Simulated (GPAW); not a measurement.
**Angle-resolved view of monolayer T-SnSe2, strain -4 %**

How far below the vacuum do the levels of monolayer T-SnSe2, strain -4 % lie, and where along the normal do they sit? Spin–orbit coupling is left out of the bands unless a step names it.

Method: DFT, PBEsol, PAW datasets of GPAW, plane waves, scalar-relativistic, in GPAW 26.7.0.

### 1. Starting point

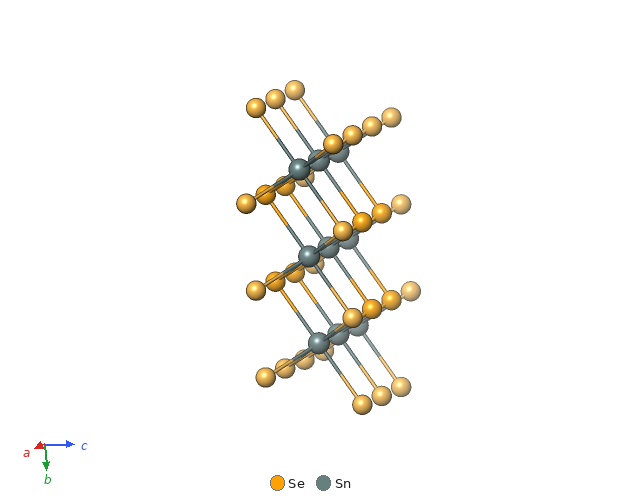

The cell as given, from the side, with the c axis across the page (selenium orange, tin teal). 2×2×1 cells are drawn. Some periodic images of atoms are drawn too.

The cell holds 3 atoms: 2 Se and 1 Sn. Its edges and angles: a = 3.659 Å, b = 3.659 Å, c = 18.056 Å, α = 90.0°, β = 90.0°, γ = 120.0°. It derives from SnSe2. How the cell was made: sheets cut from a layered crystal; 1 sheet; biaxial strain (%): -4. Regions: L1, 1 atom (1 Se); L2, 1 atom (1 Sn); L3, 1 atom (1 Se). Vacuum lies along c.

As a file:

```xyz
3
Lattice="3.6586 0.0000 0.0000 -1.8293 3.1684 0.0000 0.0000 0.0000 18.0557" Properties=species:S:1:pos:R:3
Se    0.0000    2.1123   10.5557
Sn    0.0000    0.0000    9.0279
Se    1.8293    1.0561    7.5000
```

### 2. Relaxing the atoms

Levels and vacuum steps follow bond lengths, so the atoms are relaxed first.

run.py

```python
import json
import numpy as np
from ase import Atoms
from ase.parallel import paropen
from gpaw import GPAW, PW, FermiDirac, Mixer, MixerDif, setup_paths
from ase.constraints import FixAtoms
from ase.optimize import BFGS

setup_paths.insert(0, '.')
atoms = Atoms(['Se', 'Sn', 'Se'],
              cell=[[3.65856, 0.0, 0.0], [-1.82928, 3.168406, 0.0], [0.0, 0.0, 18.055728]],
              scaled_positions=[[0.333333, 0.666667, 0.584619], [0.0, 0.0, 0.5], [0.666667, 0.333333, 0.415381]],
              pbc=(True, True, True))
params = dict(mode=PW(420),
              xc='PBEsol',
              kpts={'size': (6, 6, 1), 'gamma': True},
              occupations=FermiDirac(0.02),
              nbands=-8,
              maxiter=200,
              txt='gs.txt',
              mixer=Mixer(0.05, 8, 80))
atoms.calc = calc = GPAW(**params)
opt = BFGS(atoms, trajectory='relax.traj', logfile='relax.log')
done = opt.run(fmax=0.03, steps=45)
atoms.get_potential_energy()
ef = calc.get_fermi_level()
nk, ns = len(calc.get_ibz_k_points()), calc.get_number_of_spins()
out = dict(free=atoms.get_potential_energy(force_consistent=True), ef=ef, nel=calc.get_number_of_electrons(), cell=atoms.cell[:], frac=atoms.get_scaled_positions(wrap=False),
           eig=[[calc.get_eigenvalues(k, s) for k in range(nk)] for s in range(ns)], forces=atoms.get_forces(apply_constraint=False), done=bool(done))
out['v'] = calc.get_electrostatic_potential().mean(axis=(0, 1))
with paropen('out.json', 'w') as f:
    json.dump(out, f, default=lambda a: a.tolist())
```

The run is started by

```
$ gpaw-setup -f PBEsol Se > setup.log
$ gpaw-setup -f PBEsol Sn > setup.log
$ OMP_NUM_THREADS=1 mpirun -n 2 gpaw python run.py > run.log
```

Numbers of over 12 decimals in the logs are rounded to 6 here.

What it wrote:

```text
__  _  _
 | _ |_)|_||  |
 |__||  | ||/\| - 26.7.0

units:  Angstrom and eV
cores:  2
OpenMP: True

Versions:

Paths:
        _gpaw.cpython-312-x86_64-linux-gnu.so

Git-hashes:

OMP_NUM_THREADS: 1

Environment variables:
  GPAW_CPUPY:          False
  GPAW_DEBUG:          False
  GPAW_MPI_BACKEND:    cgpaw
  GPAW_MPI_OPTIONS:    None
  GPAW_NO_C_EXTENSION: False
  GPAW_NO_GPU_MPI:     False
  GPAW_TRACE:          False
  GPAW_USE_GPUS:       False

Input parameters:
  mode=PW(ecut=420.0),
  kpts=MonkhorstPack(size=(6, 6, 1), gamma=True),
  maxiter=200,
  mixer=Pulay(name='pulay', nmaxold=8, beta=0.05, weight=80, sigma=0.015, g_ss=None),
  nbands=-8,
  occupations=Occupations(name='fermi-dirac', width=0.02, fixmagmom=False),
  xc=XC(name='PBEsol')

Diagonalizing LCAO Hamiltonian
Converting LCAO to pw mode

        Se

       Sn
            Se

Atoms  # Å, Bohr magnetons
|   | symbol |         x |        y |         z |    initial magnetic moments |
|---|--------|-----------|----------|-----------|-----------------------------|
| 0 |     Se | -0.000002 | 2.112272 | 10.555722 | ( 0.0000,  0.0000,  0.0000) |
| 1 |     Sn |  0.000000 | 0.000000 |  9.027864 | ( 0.0000,  0.0000,  0.0000) |
| 2 |     Se |  1.829282 | 1.056134 |  7.500006 | ( 0.0000,  0.0000,  0.0000) |

Unit cell  # Å
| periodic |         x |        y |         z |   lengths |     angles |
|----------|-----------|----------|-----------|-----------|------------|
|      yes |  3.658560 | 0.000000 |  0.000000 |  3.658560 |  90.000000 |
|      yes | -1.829280 | 3.168406 |  0.000000 |  3.658560 |  90.000000 |
|      yes |  0.000000 | 0.000000 | 18.055728 | 18.055728 | 119.999999 |

Number of symmetries: 2
Symmetry operations  # r_c * U_cc + t_c -> r_c
|   | kind |            matrix            |
|---|------|------------------------------|
| 0 |  E   |  1, 0, 0,  0, 1, 0,  0, 0, 1 |
| 1 |  i   | -1, 0, 0,  0,-1, 0,  0, 0,-1 |

BZ-sampling:
  Number of BZ points: 36
  Number of IBZ points: 20

  Monkhorst-Pack size: [6, 6, 1]
  Monkhorst-Pack shift: [0.083333, 0.083333, 0.0]

K-points  # in reciprocal-cell coordinates
|     |                                coordinates |     weight |
|-----|--------------------------------------------|------------|
|   0 | (  0.00000000,   0.00000000,   0.00000000) | 0.02777778 |
|   1 | (  0.00000000,   0.16666667,   0.00000000) | 0.05555556 |
|   2 | (  0.00000000,   0.33333333,   0.00000000) | 0.05555556 |
|   3 | (  0.00000000,   0.50000000,   0.00000000) | 0.02777778 |
|   4 | (  0.16666667,  -0.33333333,   0.00000000) | 0.05555556 |
|   5 | (  0.16666667,  -0.16666667,   0.00000000) | 0.05555556 |
|   6 | (  0.16666667,   0.00000000,   0.00000000) | 0.05555556 |
|   7 | (  0.16666667,   0.16666667,   0.00000000) | 0.05555556 |
|   8 | (  0.16666667,   0.33333333,   0.00000000) | 0.05555556 |
|   9 | (  0.16666667,   0.50000000,   0.00000000) | 0.05555556 |
| ... |                                            |            |
|  19 | (  0.50000000,   0.50000000,   0.00000000) | 0.02777778 |

Plane wave coefficients: 4124
Cutoff: 420.0 eV

Spin-components: 1 (collinear spins)
Bands:           21
Projectors:      16
Spin-degeneracy: 2
Datatype:        complex128

  Storage: CPU
  Wave functions: 27_343_680 bytes (13_671_840 per core)
  Projectors: 29_947_840 bytes (14_973_920 per core)

Parallelization:
  kpt:    2
  domain: 1
  band:   1

Density:
  Valence electrons: 26.0
  Components: 1
  Grid points: [18 18 90]
  Charge: 0.0  # |e|

Potential:
  Grid points: [18 18 90]

species:
  Se:
    name:    Selenium
    Z:       34.0
    valence: 6
    core:    28
    charge:  0.0  # [|e|]
    compensation charges:
      type: gauss
      rc: 0.27  # [Å]
      lmax: 2
    cutoffs:
      filter: 1.77  # [Å]
      core: 2.67  # [Å]
    projectors
    | kind |    occ | energy [eV] | rcut [Å] |
    |------|--------|-------------|----------|
    |   4s |  2.000 |     -17.281 |    0.847 |
    |   4p |  4.000 |      -6.511 |    1.005 |
    |    s |        |       9.930 |    0.847 |
    |    p |        |      20.700 |    1.005 |
    |    d |        |       0.000 |    0.847 |

    Using partial waves for Se as LCAO basis

  Sn:
    name:    Tin
    Z:       50.0
    valence: 14
    core:    36
    charge:  0.0  # [|e|]
    compensation charges:
      type: gauss
      rc: 0.38  # [Å]
      lmax: 2
    cutoffs:
      filter: 2.23  # [Å]
      core: 2.35  # [Å]
    projectors
    | kind |    occ | energy [eV] | rcut [Å] |
    |------|--------|-------------|----------|
    |   5s |  2.000 |     -10.584 |    1.201 |
    |   5p |  2.000 |      -3.711 |    1.270 |
    |   4d | 10.000 |     -25.798 |    1.185 |
    |    s |        |      16.628 |    1.201 |
    |    p |        |      23.501 |    1.270 |
    |    d |        |       1.413 |    1.185 |

    Using partial waves for Sn as LCAO basis

Reference energy: -300052.566556  # eV

eigensolver:
  PPCG
  Converge bands: occupied
  niter=2

density mixing:
  Pulay-Mixer
  Linear mixing parameters: 0.05
  Old densities: 8
  Fourier metric: weight=80, sigma=0.015

occupation numbers:
  Fermi-Dirac:
    width: 0.0200  # eV

poisson solver:
  ecut: 3360.0  # eV

xc functional:
  name: PBEsol with 2 nearest neighbor stencil

Initialization done in: 2.588 s

convergence criteria:
- Maximum [total energy] change in last 3 cyles: 0.0005 eV / valence electron
- Maximum integral of absolute [dens]ity change: 0.0001 electrons / valence electron
- Maximum integral of absolute [eigenst]ate change: 4e-08 eV^2 / valence electron
maximum number of iterations: 200

SCF iterations
|iter     |     time |      energy | eigst |  dens |
|---------|----------|-------------|-------|-------|
|iter:   1|          |  -13.037019 | +0.12 |       |
|iter:   2|          |  -12.996539 | -1.91 | -1.23 |
|iter:   3|          |  -12.813428 | -1.98 | -1.27 |
|iter:   4|          |  -12.804747 | -2.85 | -1.55 |
|iter:   5|          |  -12.795152 | -3.15 | -1.70 |
|iter:   6|          |  -12.793824c| -3.64 | -2.02 |
|iter:   7|          |  -12.793019c| -4.27 | -2.61 |
|iter:   8|          |  -12.793038c| -5.13 | -3.08 |
|iter:   9|          |  -12.793018c| -5.94 | -3.19 |
|iter:  10|          |  -12.793022c| -6.46 | -3.72 |
|iter:  11|          |  -12.793024c| -6.61 | -3.82 |
|iter:  12|          |  -12.793024c| -7.56c| -4.71c|

Converged in 12 steps
SCF loop duration: 14.936 s (1.245 s/step)
Energy contributions relative to reference atoms: (reference = -300052.566556)

Energy contributions:
  Kinetic:          41.102874
  Coulomb:         -35.903443
  Zero:             -0.156183
[...]
|iter:   4|          |  -12.834451c| -4.46 | -2.77 |
|iter:   5|          |  -12.834253c| -5.13 | -3.15 |
|iter:   6|          |  -12.834165c| -5.22 | -3.07 |
|iter:   7|          |  -12.834157c| -6.69 | -3.57 |
|iter:   8|          |  -12.834152c| -6.70 | -3.64 |
|iter:   9|          |  -12.834152c| -7.92c| -4.31c|

Converged in 9 steps
SCF loop duration: 11.889 s (1.321 s/step)
Energy contributions relative to reference atoms: (reference = -300052.566556)

Energy contributions:
  Kinetic:          38.921587
  Coulomb:         -34.103787
  Zero:             -0.156500
  External:          0.000000
  Xc:              -17.495452
  Entropy:          -0.000000
  Spinorbit:         0.000000
  ----------------------------
  Free energy:     -12.834152
  Extrapolated:    -12.834152

dipole moment: (-6.110604, -10.583877, 0.000454)  # |e|*Ang

Fermi level: -1.370
Eigenvalues  # (at kpt = [0.000, 0.000, 0.000])
| band index |      eig [eV] | occ [0-2] |
|------------|---------------|-----------|
[...]
|        ... |               |           |
[...]
Gap: 0.838 eV
Transition (v -> c):
  (s=0, k=5, n=12, [0.17, -0.17, 0.00]) -> (s=0, k=16, n=13, [0.50, 0.00, 0.00])
Direct/indirect transitions are different
Direct gap: 1.260 eV
Transition at: (s=0, k=16, n=12, [0.50, 0.00, 0.00])

Forces  # eV/Ang
|        x |        y |        z |
|----------|----------|----------|
|  0.00001 | -0.00001 |  1.02941 |  # Se   0
|  0.00000 |  0.00000 |  0.00000 |  # Sn   1
| -0.00001 |  0.00001 | -1.02941 |  # Se   2

Force computation time: 0.097  # s

        Se

       Sn

            Se

Atoms  # Å, Bohr magnetons
|   | symbol |         x |        y |         z |    initial magnetic moments |
|---|--------|-----------|----------|-----------|-----------------------------|
| 0 |     Se | -0.000001 | 2.112271 | 10.653710 | ( 0.0000,  0.0000,  0.0000) |
| 1 |     Sn | -0.000000 | 0.000000 |  9.027864 | ( 0.0000,  0.0000,  0.0000) |
| 2 |     Se |  1.829281 | 1.056135 |  7.402018 | ( 0.0000,  0.0000,  0.0000) |

Unit cell  # Å
| periodic |         x |        y |         z |   lengths |     angles |
|----------|-----------|----------|-----------|-----------|------------|
|      yes |  3.658560 | 0.000000 |  0.000000 |  3.658560 |  90.000000 |
|      yes | -1.829280 | 3.168406 |  0.000000 |  3.658560 |  90.000000 |
|      yes |  0.000000 | 0.000000 | 18.055728 | 18.055728 | 119.999999 |

Initialization done in: 0.295 s

convergence criteria:
- Maximum [total energy] change in last 3 cyles: 0.0005 eV / valence electron
- Maximum integral of absolute [dens]ity change: 0.0001 electrons / valence electron
- Maximum integral of absolute [eigenst]ate change: 4e-08 eV^2 / valence electron
maximum number of iterations: 200

SCF iterations
|iter     |     time |      energy | eigst |  dens |
|---------|----------|-------------|-------|-------|
|iter:   1|          |  -13.244744 | -1.80 |       |
|iter:   2|          |  -13.160587 | -3.22 | -1.59 |
|iter:   3|          |  -12.966191 | -2.32 | -1.68 |
|iter:   4|          |  -12.934257 | -3.13 | -2.09 |
|iter:   5|          |  -12.923643 | -3.27 | -2.45 |
|iter:   6|          |  -12.919545 | -3.68 | -2.28 |
|iter:   7|          |  -12.919180c| -4.92 | -3.07 |
|iter:   8|          |  -12.919029c| -5.51 | -2.91 |
|iter:   9|          |  -12.919011c| -6.19 | -3.46 |
|iter:  10|          |  -12.919009c| -7.36 | -3.76 |
|iter:  11|          |  -12.919009c| -7.64c| -4.21c|

Converged in 11 steps
SCF loop duration: 14.389 s (1.308 s/step)
Energy contributions relative to reference atoms: (reference = -300052.566556)

Energy contributions:
  Kinetic:          30.473108
  Coulomb:         -27.183875
  Zero:             -0.142780
  External:          0.000000
  Xc:              -16.065461
  Entropy:          -0.000000
  Spinorbit:         0.000000
  ----------------------------
  Free energy:     -12.919009
  Extrapolated:    -12.919009

dipole moment: (-6.112222, -10.586680, 0.000270)  # |e|*Ang

Fermi level: -1.313
Eigenvalues  # (at kpt = [0.000, 0.000, 0.000])
| band index |      eig [eV] | occ [0-2] |
|------------|---------------|-----------|
[...]
|        ... |               |           |
[...]
Gap: 0.603 eV
Transition (v -> c):
  (s=0, k=0, n=12, [0.00, 0.00, 0.00]) -> (s=0, k=19, n=13, [0.50, 0.50, 0.00])
Direct/indirect transitions are different
Direct gap: 1.091 eV
Transition at: (s=0, k=19, n=12, [0.50, 0.50, 0.00])

Forces  # eV/Ang
|        x |        y |        z |
|----------|----------|----------|
|  0.00000 | -0.00000 |  0.05590 |  # Se   0
|  0.00000 |  0.00000 |  0.00000 |  # Sn   1
| -0.00000 |  0.00000 | -0.05590 |  # Se   2

Force computation time: 0.098  # s

        Se

       Sn

            Se

Atoms  # Å, Bohr magnetons
|   | symbol |         x |        y |         z |    initial magnetic moments |
|---|--------|-----------|----------|-----------|-----------------------------|
| 0 |     Se | -0.000001 | 2.112271 | 10.658302 | ( 0.0000,  0.0000,  0.0000) |
| 1 |     Sn | -0.000000 | 0.000000 |  9.027864 | ( 0.0000,  0.0000,  0.0000) |
| 2 |     Se |  1.829281 | 1.056135 |  7.397426 | ( 0.0000,  0.0000,  0.0000) |

Unit cell  # Å
| periodic |         x |        y |         z |   lengths |     angles |
|----------|-----------|----------|-----------|-----------|------------|
|      yes |  3.658560 | 0.000000 |  0.000000 |  3.658560 |  90.000000 |
|      yes | -1.829280 | 3.168406 |  0.000000 |  3.658560 |  90.000000 |
|      yes |  0.000000 | 0.000000 | 18.055728 | 18.055728 | 119.999999 |

Initialization done in: 0.300 s

convergence criteria:
- Maximum [total energy] change in last 3 cyles: 0.0005 eV / valence electron
- Maximum integral of absolute [dens]ity change: 0.0001 electrons / valence electron
- Maximum integral of absolute [eigenst]ate change: 4e-08 eV^2 / valence electron
maximum number of iterations: 200

SCF iterations
|iter     |     time |      energy | eigst |  dens |
|---------|----------|-------------|-------|-------|
|iter:   1|          |  -12.920390c| -4.32 |       |
|iter:   2|          |  -12.920098c| -5.67 | -2.82 |
|iter:   3|          |  -12.919444c| -4.76 | -2.91 |
|iter:   4|          |  -12.919300c| -5.54 | -3.34 |
|iter:   5|          |  -12.919292c| -6.46 | -3.64 |
|iter:   6|          |  -12.919284c| -6.45 | -3.63 |
|iter:   7|          |  -12.919284c| -8.27c| -4.15c|

Converged in 7 steps
SCF loop duration: 9.110 s (1.301 s/step)
Energy contributions relative to reference atoms: (reference = -300052.566556)

Energy contributions:
  Kinetic:          30.046126
  Coulomb:         -26.836406
  Zero:             -0.142018
  External:          0.000000
  Xc:              -15.986985
  Entropy:          -0.000000
  Spinorbit:         0.000000
  ----------------------------
  Free energy:     -12.919284
  Extrapolated:    -12.919284

dipole moment: (-6.112248, -10.586725, 0.001304)  # |e|*Ang

Fermi level: -1.310
Eigenvalues  # (at kpt = [0.000, 0.000, 0.000])
| band index |      eig [eV] | occ [0-2] |
|------------|---------------|-----------|
[...]
|        ... |               |           |
[...]
|         13 |         0.254 |     0.000 |
|         14 |         1.702 |     0.000 |
|         15 |         3.193 |     0.000 |
|         16 |         3.193 |     0.000 |
|         17 |         3.570 |     0.000 |
|         18 |         3.772 |     0.000 |
|         19 |         4.611 |     0.000 |
|         20 |         5.972 |     0.000 |

Gap: 0.586 eV
Transition (v -> c):
  (s=0, k=0, n=12, [0.00, 0.00, 0.00]) -> (s=0, k=19, n=13, [0.50, 0.50, 0.00])
Direct/indirect transitions are different
Direct gap: 1.080 eV
Transition at: (s=0, k=19, n=12, [0.50, 0.50, 0.00])

Forces  # eV/Ang
|        x |        y |        z |
|----------|----------|----------|
|  0.00000 | -0.00000 |  0.02401 |  # Se   0
|  0.00000 |  0.00000 |  0.00000 |  # Sn   1
| -0.00000 |  0.00000 | -0.02401 |  # Se   2

Force computation time: 0.119  # s
```

The job ended after 56 s (2 MPI ranks of Intel Xeon at 2.80GHz (Skylake/Cascade Lake), shared host).

Relaxation path:

```tsv
step	energy less that of the first step (eV)	largest force (eV/Å)
1	0.0000	1.2614
2	-0.0411	1.0294
3	-0.1260	0.0559
4	-0.1263	0.0240
```

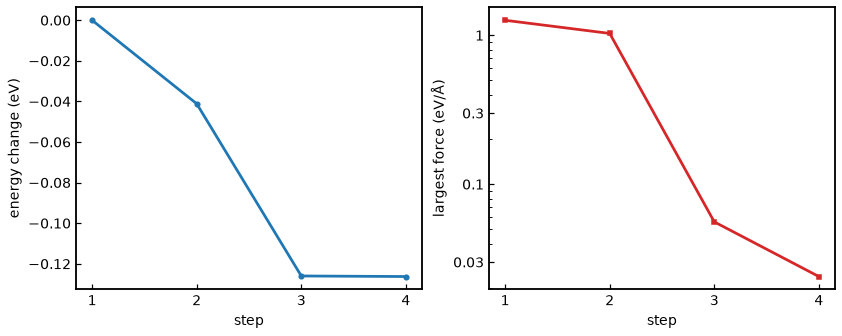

Energy and largest force along the relaxation.

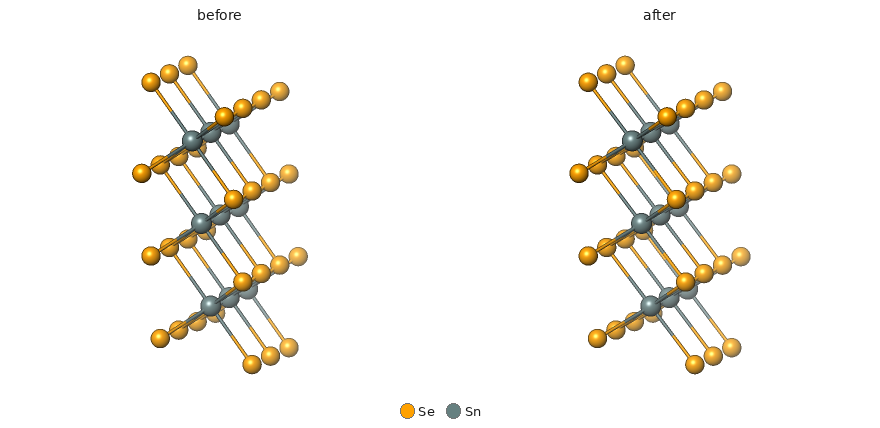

The structure before and after the relaxation, drawn at the same scale.

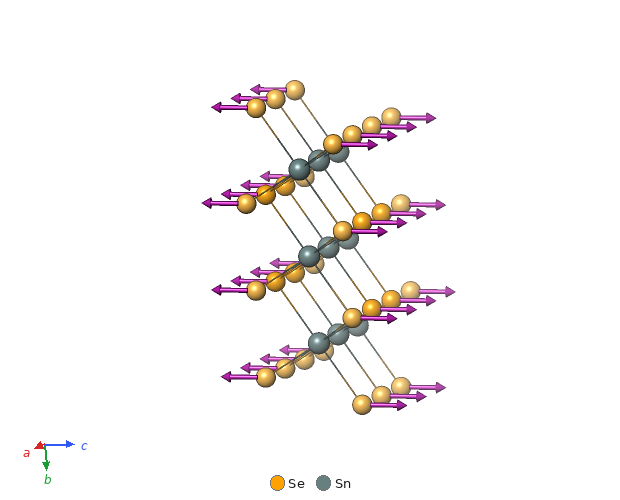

Displacements in the relaxation, exaggerated; the longest in the cell stands for 0.10 Å. 2×2×1 cells are drawn. Some periodic images of atoms are drawn too.

The atoms that moved most (Å):

```tsv
atom	dx	dy	dz	length
Se1	0.000	0.000	0.103	0.103
Se3	0.000	0.000	-0.103	0.103
```

The relaxed structure:

```xyz
3
Lattice="3.6586 0.0000 0.0000 -1.8293 3.1684 0.0000 0.0000 0.0000 18.0557" Properties=species:S:1:pos:R:3
Se    0.0000    2.1123   10.6583
Sn    0.0000    0.0000    9.0279
Se    1.8293    1.0561    7.3974
```

A gap read on the k-mesh alone can miss the band edges.

Numbers from this step:

```yaml
free_energy: -12.92 eV
fermi_energy: -1.310 eV
gap_on_the_k_mesh: 0.5858 eV
ionisation_potential_upper_face: 5.588 eV
upper_vacuum_level_less_the_lowest_empty_level_kohn_sham_affinity: 5.003 eV
ionisation_potential_lower_face: 5.588 eV
```

The relaxation ends 42 meV an atom lower, with a reported largest force of 0.024 eV/Å.

[end of part 1 of 2]

[Logs are printed without paths, hosts, clocks, repeated set-up lines and the standing remarks that a program may print on its own settings, such as how far it seeks lower states.]

[Hosts, paths, dates, database ids (printed as entryN), source tags and the programs' standing remarks are cut or masked in the printed files.]

[Maps of the electrostatic potential energy from the unnamed code leave out the sawtooth potential of an applied field or a dipole correction, so their vacuum need not be flat; work functions include it.]
